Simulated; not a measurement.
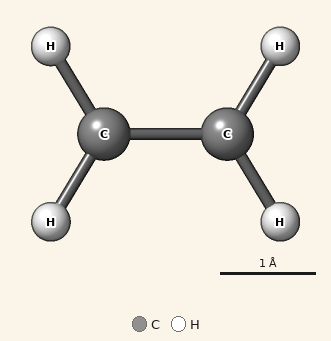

Figure 1. The structure (ball-and-stick view, seen at a tilt). Bond lengths as drawn: C–C 1.32 Å and C–H 1.08 Å.

## C2H4: single-point calculation

System: C2H4.
Method: RKS PBE0-D4/def2-SVP.

The geometry is one partner of a complex, in the basis of both. The input adds 6 ghost centres (basis functions without nuclei or electrons, not drawn) at the places of a partner molecule, so the energy is that in the basis of the pair. The geometry comes from this level: PBE0-D4/def2-TZVP.

Input
```yaml
crystal:
  periodic: [false, false, false]
  atoms:
    - {symbol: C, position_ang: [0.301005, 0.059694, 2.146339]}
    - {symbol: C, position_ang: [-0.679258, -0.665940, 1.633080]}
    - {symbol: H, position_ang: [1.149487, -0.397715, 2.643647]}
    - {symbol: H, position_ang: [0.294093, 1.143343, 2.093757]}
    - {symbol: H, position_ang: [-1.525713, -0.207708, 1.133196]}
    - {symbol: H, position_ang: [-0.675138, -1.749289, 1.691381]}
basis:
  gaussian:
    orbitals: def2-SVP
    ghost_atoms:
      - {symbol: C, position_ang: [0.330353, 0.934785, -1.754294]}
      - {symbol: C, position_ang: [0.046364, -0.327614, -2.029674]}
      - {symbol: H, position_ang: [0.365698, 1.694783, -2.527582]}
      - {symbol: H, position_ang: [0.541291, 1.254629, -0.739546]}
      - {symbol: H, position_ang: [0.016227, -1.080496, -1.249293]}
      - {symbol: H, position_ang: [-0.164509, -0.658372, -3.041112]}
hamiltonian: {xc: pbe0, dispersion: d4}
```

Launched with:
```bash
dft run in.yaml --threads 4 --pin off --events-out ev --progress --plain --max-ram 9574MiB
```

Log
```
Functional definition: PBE0
  name "PBE0"
  cite "Adamo & Barone, J. Chem. Phys. 110, 6158 (1999) doi:10.1063/1.478522"
  cite "Perdew, Burke & Ernzerhof, Phys. Rev. Lett. 77, 3865 (1996) doi:10.1103/PhysRevLett.77.3865"
  parent pbe
  parameter a = 0.25
  parameter kappa = 0.804
  parameter beta = 0.06672455060314922
  exchange = (1 - a)*pbe_x(kappa = kappa, mu = beta*pi^2/3) + a*exact_x
  correlation = pbe_c(beta = beta)
916 factors; their error is unknown
mean field evaluation 1: about -2130.6440 eV, gradient 3.6e1 eV
mean field evaluation 2: about -2130.7247 eV, gradient 3.6e1 eV
mean field evaluation 4: about -2134.0854 eV, gradient 1.4e-1 eV
mean field evaluation 8: about -2134.0722 eV, gradient 3.6e-2 eV
mean field -2134.07216367 eV, -78.4257054888 hartree, gradient 8.9e-6 eV, S^2 0.000000; 0 other end points of the search recorded, 0 dependent functions left out
reference -2134.07218649 eV, -78.4257063274 hartree; 8, 8 occupied and 88, 88 virtual orbitals, 916 factors
Total energy: -2134.11437125 eV, -78.4272565887 hartree
```

Key numbers

- outcome: converged
- total energy: −2134.1144 eV
- mean-field energy: −2134.0722 eV
- dispersion energy: −0.0422 eV
- SCF solution under orbital rotations: stable
- hardware: 4 threads of Arm Neoverse V2, 23 GiB of memory available, shared host
- peak memory: 0.52 GiB

Timing: the PBE0-D4/def2-SVP run behind this (6 atoms in its input) needed 0.45 s on 4 threads of Arm Neoverse V2. The machine was shared with other jobs. The program was a development build.
